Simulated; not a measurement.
## WSe2: single-point calculation

System: WSe2 (slab, 9 atoms in the cell).
Method: DFT, PBE, dispersion d3bj, plane waves, PAW, no spin polarisation.

The structure derives from an entry of the Crystallography Open Database. Figures and captions count atoms from 1; the log counts them from 0 in places.

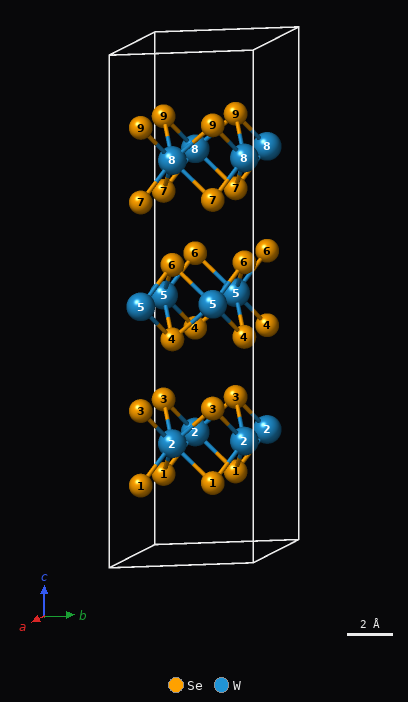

**Figure 1.** The structure (ball-and-stick view of the 2 × 2 repeat of the cell, with the vacuum cut short, seen slightly off an axis; atoms are numbered from 1 in the order of the input). An atom can appear more than once, as a periodic image. Near neighbours in the periodic cell (some may lie outside the picture): Se has 3 W at 2.53 to 2.54 Å; W has 6 Se at 2.53 to 2.54 Å.

Input file
```yaml
crystal:
  lattice:
    - [3.2790276211, 0.0, 0.0]
    - [-1.6395138105, 2.8397212196, 0.0]
    - [0.0, 0.0, 33.1573580427]
  atoms:
    - { symbol: Se, position: [0.6666666667, 0.3333333333, 0.2563533557] }
    - { symbol: W, position: [0.3333333333, 0.6666666667, 0.307152708] }
    - { symbol: Se, position: [0.6666666667, 0.3333333333, 0.3579520603] }
    - { symbol: Se, position: [0.3333333333, 0.6666666667, 0.4492006477] }
    - { symbol: W, position: [0.6666666667, 0.3333333333, 0.5000026587] }
    - { symbol: Se, position: [0.3333333333, 0.6666666667, 0.55080371] }
    - { symbol: Se, position: [0.6666666667, 0.3333333333, 0.6422002495] }
    - { symbol: W, position: [0.3333333333, 0.6666666667, 0.6930350205] }
    - { symbol: Se, position: [0.6666666667, 0.3333333333, 0.7438902688] }
basis:
  ecutwfc: 420
  xc_grid: 3
kpoints:
  mp_grid: { grid: [9, 9, 1] }
hamiltonian:
  xc: pbe
  dispersion: d3bj
scf:
  occupations: { method: fermi_dirac, width: 0.05 }
  mixing: { preconditioner: kerker_dos }
output:
  forces: true
  eigenvalues: true
efield:
  axis: 3
  dipole_correction: true
  ramp_width: 0.04
```

Launch command:
```bash
dft run input.yaml --threads 4 --pin off --max-ram 10240MiB --backend cpu --events-out ev --progress --plain --runs-dir out
```

What the program printed
```
Engine: dft, x86_64-unknown-linux-gnu
Pseudopotentials: kind: paw
Pseudopotential: Se, paw, valence charge 16, recommended cutoff 420 eV (normal), Se.paw
Pseudopotential: W, paw, valence charge 14, recommended cutoff 420 eV (normal), W.paw
Functional definition: PBE
  parameter kappa = 0.804
  parameter beta = 0.06672455060314922
  exchange = pbe_x(kappa = kappa, mu = beta*pi^2/3)
  correlation = pbe_c(beta = beta)
Crystal: 9 atoms, lattice volume = 308.746 Å³
Basis set: ecut = 420 eV, 6135 PW (Γ), exchange–correlation on 72×72×675 points (27 copies of the dense FFT grid, shifted against one another)
Bands: 83, of which v1, the nominal top of the filled ones, is band 69 counted from 1 (68 counted from 0)
Symmetry: 6 space group operations
Space group: P3m1 (ITA 156), of the structure as read, at distance tolerance 6.8e-5 Å
k-points: 12 of 81 (time reversal used)
Non-local potential: Se, projectors of the file, l = 0: 2, l = 1: 2, l = 2: 3, l = 3: 1
Non-local potential: W, projectors of the file, l = 0: 3, l = 1: 2, l = 2: 2, l = 3: 1
PAW form: soft (Blöchl's): semilocal exchange-correlation on the pseudo side does not see the compensation charge
PAW one-centre angular grid: Se, 590 points (default); XC on 64 Gauss nodes
PAW one-centre angular grid: W, 590 points (default); XC on 64 Gauss nodes
Initial density: superposition of atomic densities (neutral atoms: chi_scale 0, normalization atom), corrected by the library's trained network
Initial wavefunctions: pseudopotential atomic-orbital guess
Functional: x = pbe(κ = 0.804, μ = 0.2195149727645171), c = pbe(β = 0.06672455060314922)
SCF iter   1: F=—  HF=-63977.647800 eV  |F-HF|=—  |Δ(HF+E_count)|=         —  Δρ=3.57e-3  dr2=7.57e-2  ethr=1.77e-3  p=0.000 e·Å  D=5.45e-5 V/Å  ΔV_dip=-0.00 eV  dr2_dipole=5.99e-8  V_vac-E_F(+/−)=4.14/4.14 eV  ⟨swp⟩=7.8  Hψ=3853  notcnv=0  defer=5
efield: sawtooth ramp at fractional position 0.9801 (placed from the atoms, in the widest stretch of the axis that holds none; the zero of the levels goes with the place), width 0.0400; the density the first Hamiltonian is built on has a dipole p = 0.000 e·Å; the dipole correction subtracts the counter field D = 5.45e-5 V/Å, which shifts the + side's vacuum level by -0.00 eV against the − side's; the planar-averaged density in the ramp window peaks in size at 1.3e-5 e/Å³
SCF iter   2: F=—  HF=-63977.783746 eV  |F-HF|=—  |Δ(HF+E_count)|=   1.36e-1  Δρ=5.52e-3  dr2=1.58e0  ethr=5.49e-5  p=0.000 e·Å  D=1.87e-4 V/Å  ΔV_dip=-0.01 eV  dr2_dipole=3.14e-6  V_vac-E_F(+/−)=5.08/5.09 eV  ⟨swp⟩=3.2  Hψ=1877  notcnv=0  defer=62  κ⁻¹=1.0e0(r=1)
SCF iter   3: F=—  HF=-63977.652998 eV  |F-HF|=—  |Δ(HF+E_count)|=   1.31e-1  Δρ=1.64e-3  dr2=2.80e-3  ethr=5.49e-5  p=0.000 e·Å  D=2.26e-5 V/Å  ΔV_dip=-0.00 eV  dr2_dipole=4.82e-9  V_vac-E_F(+/−)=4.29/4.29 eV  ⟨swp⟩=3.5  Hψ=2378  notcnv=0  defer=57  κ⁻¹=6.2e-4(r=2)
SCF iter   4: F=—  HF=-63977.657706 eV  |F-HF|=—  |Δ(HF+E_count)|=   4.71e-3  Δρ=9.80e-4  dr2=7.40e-3  ethr=2.03e-6  p=-0.000 e·Å  D=-2.89e-5 V/Å  ΔV_dip=0.00 eV  dr2_dipole=8.84e-8  V_vac-E_F(+/−)=4.28/4.28 eV  ⟨swp⟩=2.8  Hψ=1441  notcnv=0  defer=57  κ⁻¹=4.7e-4(r=3)
SCF iter   5: F=—  HF=-63977.657659 eV  |F-HF|=—  |Δ(HF+E_count)|=   4.68e-5  Δρ=2.55e-4  dr2=2.84e-4  ethr=2.03e-6  p=0.000 e·Å  D=2.33e-5 V/Å  ΔV_dip=-0.00 eV  dr2_dipole=1.62e-8  V_vac-E_F(+/−)=4.29/4.29 eV  ⟨swp⟩=2.0  Hψ=1184  notcnv=0  defer=57  κ⁻¹=1.0e-4(r=4)
SCF iter   6: F=—  HF=-63977.657782 eV  |F-HF|=—  |Δ(HF+E_count)|=   1.22e-4  Δρ=1.31e-4  dr2=3.53e-4  ethr=2.06e-7  p=-0.000 e·Å  D=-2.22e-5 V/Å  ΔV_dip=0.00 eV  dr2_dipole=1.28e-9  V_vac-E_F(+/−)=4.29/4.29 eV  ⟨swp⟩=2.7  Hψ=1271  notcnv=0  defer=57  κ⁻¹=6.7e-5(r=5)
SCF iter   7: F=—  HF=-63977.657751 eV  |F-HF|=—  |Δ(HF+E_count)|=   3.11e-5  Δρ=5.30e-5  dr2=6.30e-5  ethr=2.06e-7  p=-0.000 e·Å  D=-2.10e-5 V/Å  ΔV_dip=0.00 eV  dr2_dipole=2.73e-7  V_vac-E_F(+/−)=4.29/4.29 eV  ⟨swp⟩=2.1  Hψ=1131  notcnv=0  defer=57  κ⁻¹=1.0e-5(r=6)
SCF iter   8: F=—  HF=-63977.657534 eV  |F-HF|=—  |Δ(HF+E_count)|=   2.17e-4  Δρ=3.91e-5  dr2=2.24e-5  ethr=4.56e-8  p=0.000 e·Å  D=9.16e-5 V/Å  ΔV_dip=-0.00 eV  dr2_dipole=1.02e-6  V_vac-E_F(+/−)=4.29/4.29 eV  ⟨swp⟩=2.3  Hψ=1238  notcnv=0  defer=60  κ⁻¹=2.0e-6(r=7)
SCF iter   9: F=—  HF=-63977.657533 eV  |F-HF|=—  |Δ(HF+E_count)|=   7.87e-7  Δρ=1.39e-5  dr2=4.57e-6  ethr=1.62e-8  p=-0.000 e·Å  D=-1.56e-4 V/Å  ΔV_dip=0.01 eV  dr2_dipole=3.80e-6  V_vac-E_F(+/−)=4.29/4.29 eV  ⟨swp⟩=2.1  Hψ=1215  notcnv=0  defer=60  κ⁻¹=1.6e-6(r=8)
SCF iter  10: F=—  HF=-63977.657532 eV  |F-HF|=—  |Δ(HF+E_count)|=   5.09e-7  Δρ=7.94e-6  dr2=5.28e-7  ethr=3.31e-9  p=0.000 e·Å  D=5.49e-5 V/Å  ΔV_dip=-0.00 eV  dr2_dipole=3.34e-7  V_vac-E_F(+/−)=4.29/4.29 eV  ⟨swp⟩=2.8  Hψ=1197  notcnv=0  defer=60  κ⁻¹=2.4e-7(r=8)
SCF iter  11: F=-63977.657533 eV  HF=-63977.657532 eV  |F-HF|=8.75e-8  |Δ(HF+E_count)|=   1.35e-7  Δρ=2.93e-6  dr2=2.00e-8  ethr=7.25e-11  p=0.000 e·Å  D=5.76e-6 V/Å  ΔV_dip=-0.00 eV  dr2_dipole=2.04e-9  V_vac-E_F(+/−)=4.29/4.29 eV  ⟨swp⟩=11.4  Hψ=5183  notcnv=0
SCF 1 converged in 11 iterations: F = -63977.657533 eV  dr2 = 2.00e-8
  greatest PAW one-centre occupation: 1.000 electrons in one spin orbital (limit 2), on the Se atom at site 3 (counted from 0), in its partial waves of l = 2
```

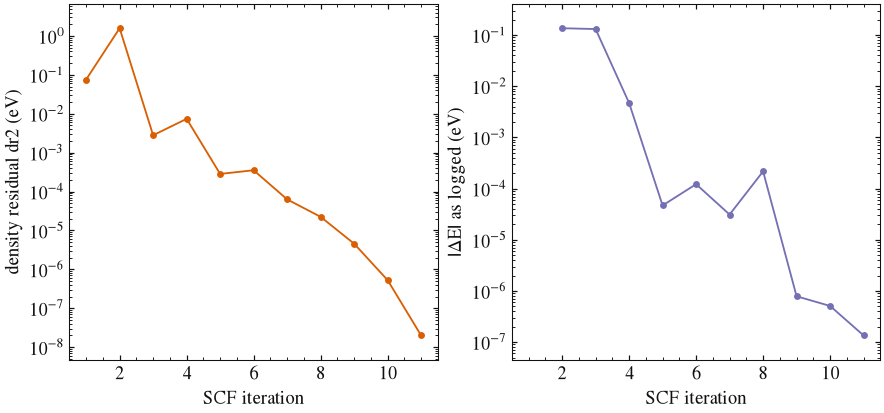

**Figure 2.** Convergence of the self-consistent field: density residual dr2 and size of the energy change against the SCF iteration. The residual falls unevenly and jumps up by a factor of two or more 2 times on the way down.

```
SCF converged after 11 iterations
Stability not checked: this state was not tested for a lower state beside it, because the mixer in use, unlike msr1, does not test its closes by its own steps (another_mixer; see scf.mixing.algorithm and scf.lower_state_search)
Free energy (F): -63977.657533 eV
Harris-Foulkes:  -63977.657532 eV  (|F-HF|=8.75e-8)
Internal energy: -63977.657532 eV  (E = F + TS)
E sigma→0 (E₀):  -63977.657532 eV
Entropy (-TS):   -0.000001 eV (-0.000 meV/atom)
Fermi energy:    6.176744 eV
Dipole field:    D = 0.000055 V/Å  (p = 0.000093 e·Å, saw-weighted, corrected)
Work function:   Φ+ = 4.2896 eV   Φ− = 4.2914 eV
Levels:          The Fermi level and band energies are counted from a zero that moves with the ramp; work functions are not
--- Per-component energies (eV) ---
  E_band       = -3524.753878
  E_kinetic    = 2069.105224
  E_local      = -208628.998817  (includes V_loc(G=0)·N_el)
  E_nonlocal   = -3569.629316
  E_hartree    = 103489.617644
  E_xc         = -1429.788759
  E_vxc        = -1310.614940  (∫ρ·V_xc dr)
  E_paw        = -37156.670143  (= ΣΔE_a)
  E_vpaw       = 936.140429  (= ΣTr[D̂ρ^β])
  E_aug_tail   = -0.003764  (compensation charges beyond the density's cutoff)
  E_efield     = 0.000000  (sawtooth field / dipole correction)
  E_vefield    = 0.000014  (∫n·V_field dr)
  E_ewald      = 81252.562830
  E_disp       = -3.852429  (pairwise vdW)
  E_smearing   = -0.000001  (= −TS)
  E_closure    = -0.000000  (closes the sum)
  Σ components = -63977.657533   (vs F -63977.657533, Δ=0.00e0)
--- Forces (eV/Å), atoms counted from 1 ---
  atom   1  Se    -0.00000000     0.00000000    -0.03160210
  atom   2  W      0.00000000    -0.00000000     0.00923595
  atom   3  Se    -0.00000000     0.00000000     0.01842345
  atom   4  Se     0.00000000    -0.00000000     0.00277551
  atom   5  W     -0.00000000     0.00000000     0.00018922
  atom   6  Se     0.00000000    -0.00000000     0.00024632
  atom   7  Se    -0.00000000     0.00000000     0.00029056
  atom   8  W      0.00000000    -0.00000000     0.00012986
  atom   9  Se     0.00000000     0.00000000     0.00028963
  max |Σ_I F_I| component: 2.16e-5 eV/Å
--- Band table (eV; the first three rows and the last of 12) ---
  k-point 0: bands = ["-68.5414", "-68.5383", "-68.5382", "-42.1543", "-42.1543", "-42.1537", "-42.1537", "-42.1464", "-42.1464", "-42.1444", "-42.1444", "-42.1286", "-42.1286", "-42.1271", "-42.1271", "-42.1266", "-42.1266", "-42.1260", "-42.1260", "-42.1192", "-42.1192", "-42.1173", "-42.1173", "-42.1161", "-42.1141", "-42.1079", "-42.1059", "-42.0959", "-42.0959", "-42.0940", "-42.0940", "-42.0824", "-42.0806", "-32.8347", "-32.8316", "-32.8310", "-32.6923", "-32.6923", "-32.6881", "-32.6881", "-32.6870", "-32.6870", "-9.5824", "-9.4611", "-9.3505", "-8.3990", "-8.1972", "-8.0390", "-1.3738", "-0.9414", "-0.4738", "2.2773", "3.0913", "3.0924", "3.0924", "3.1089", "3.1089", "3.1182", "3.1182", "4.0386", "4.2115", "4.2115", "4.2462", "4.2462", "4.2648", "4.2648", "4.7246", "5.3653", "5.6410", "8.3545", "8.3545", "8.3707", "8.3707", "8.4189", "8.4189", "8.4812", "8.4812", "8.5693", "8.5693", "8.6362", "8.6362", "9.8243", "9.8814"]
  k-point 1: bands = ["-68.5402", "-68.5370", "-68.5370", "-42.1542", "-42.1538", "-42.1537", "-42.1531", "-42.1464", "-42.1459", "-42.1444", "-42.1438", "-42.1286", "-42.1280", "-42.1272", "-42.1272", "-42.1266", "-42.1263", "-42.1260", "-42.1260", "-42.1194", "-42.1193", "-42.1175", "-42.1173", "-42.1158", "-42.1138", "-42.1076", "-42.1057", "-42.0961", "-42.0960", "-42.0943", "-42.0941", "-42.0821", "-42.0804", "-32.8288", "-32.8258", "-32.8252", "-32.7210", "-32.7167", "-32.7157", "-32.6989", "-32.6947", "-32.6937", "-9.3953", "-9.2751", "-9.1646", "-8.2939", "-8.1001", "-7.9503", "-1.1361", "-0.7094", "-0.2390", "2.0925", "2.5386", "2.5667", "2.5792", "2.7800", "3.2672", "3.2901", "3.3015", "3.3218", "3.9017", "3.9414", "3.9638", "4.1231", "4.1797", "4.4500", "4.7388", "5.2068", "5.3550", "7.8605", "7.9348", "8.0286", "8.0575", "8.1735", "8.1852", "8.1919", "8.3039", "8.4156", "8.6565", "8.7247", "8.7581", "10.2062", "10.2631"]
  k-point 2: bands = ["-68.5370", "-68.5338", "-68.5338", "-42.1541", "-42.1539", "-42.1523", "-42.1518", "-42.1464", "-42.1445", "-42.1444", "-42.1425", "-42.1286", "-42.1275", "-42.1274", "-42.1271", "-42.1267", "-42.1266", "-42.1262", "-42.1247", "-42.1200", "-42.1195", "-42.1180", "-42.1175", "-42.1152", "-42.1131", "-42.1069", "-42.1050", "-42.0966", "-42.0961", "-42.0948", "-42.0943", "-42.0814", "-42.0797", "-32.8139", "-32.8109", "-32.8103", "-32.7929", "-32.7886", "-32.7875", "-32.7157", "-32.7115", "-32.7104", "-8.8761", "-8.7615", "-8.6535", "-8.0033", "-7.8342", "-7.7094", "-0.5237", "-0.1324", "0.3228", "1.3506", "1.3978", "1.4646", "1.6095", "2.0341", "2.2511", "3.2763", "3.3230", "3.3554", "3.5993", "3.7122", "3.7548", "3.7769", "3.7909", "4.1339", "4.5088", "4.6041", "4.6132", "7.1317", "7.3866", "7.7116", "7.7819", "7.9013", "7.9946", "8.0114", "8.3030", "8.5506", "9.1358", "9.2703", "9.3722", "10.8743", "10.9258"]
  k-point 11: bands = ["-68.5293", "-68.5261", "-68.5261", "-42.1525", "-42.1512", "-42.1511", "-42.1509", "-42.1442", "-42.1435", "-42.1422", "-42.1415", "-42.1291", "-42.1282", "-42.1273", "-42.1271", "-42.1263", "-42.1256", "-42.1243", "-42.1236", "-42.1208", "-42.1203", "-42.1189", "-42.1183", "-42.1138", "-42.1114", "-42.1054", "-42.1035", "-42.0975", "-42.0970", "-42.0956", "-42.0952", "-42.0799", "-42.0782", "-32.8732", "-32.8688", "-32.8676", "-32.8466", "-32.8423", "-32.8412", "-32.7780", "-32.7750", "-32.7745", "-7.1293", "-7.1092", "-7.1033", "-7.0483", "-7.0180", "-7.0130", "-0.1363", "-0.0403", "0.0148", "0.0430", "0.0575", "0.0739", "0.8604", "0.9991", "1.1009", "1.4017", "1.4384", "1.6545", "1.9048", "2.0999", "2.2175", "2.9608", "3.0548", "3.0923", "5.2790", "5.3868", "5.4905", "7.0952", "7.1018", "7.1075", "7.6604", "8.1247", "8.6144", "8.8184", "8.8447", "8.9256", "10.1729", "10.2417", "10.4022", "11.3515", "11.3552"]
```

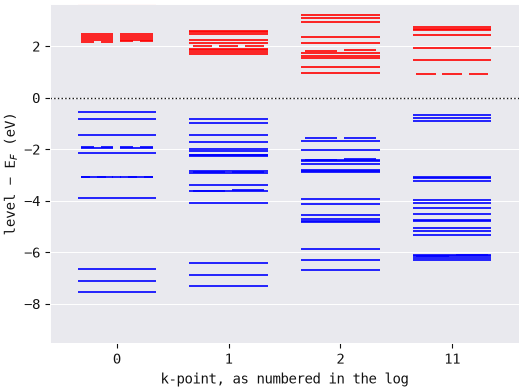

**Figure 3.** Kohn–Sham levels near the Fermi level (dotted) at the few k-points that the log prints; levels within 0.02 eV of each other stand side by side. Among these points the highest filled and lowest empty levels are 1.45 eV apart; the gap on the full mesh, 1.19 eV, has an edge at a point that isn't printed.

Summary

```tsv
quantity	value
outcome	converged
electrons treated	138
free energy	−63977.6575 eV
Fermi energy	6.177 eV
gap on the k-point mesh	1.19 eV
largest force (length of the vector)	0.032 eV/Å
hardware	4 threads of Intel Xeon (Granite Rapids), 64 GiB of memory available, shared host
wall time	5.9 s (CPU time 22 s)
peak memory	1 GiB
```

Notes

Settings chosen away from the usual ones: scf.occupations.method set to fermi_dirac (from gaussian); scf.mixing.preconditioner set to kerker_dos; basis.xc_grid set to 3. Spin–orbit coupling is left out, which matters for W.
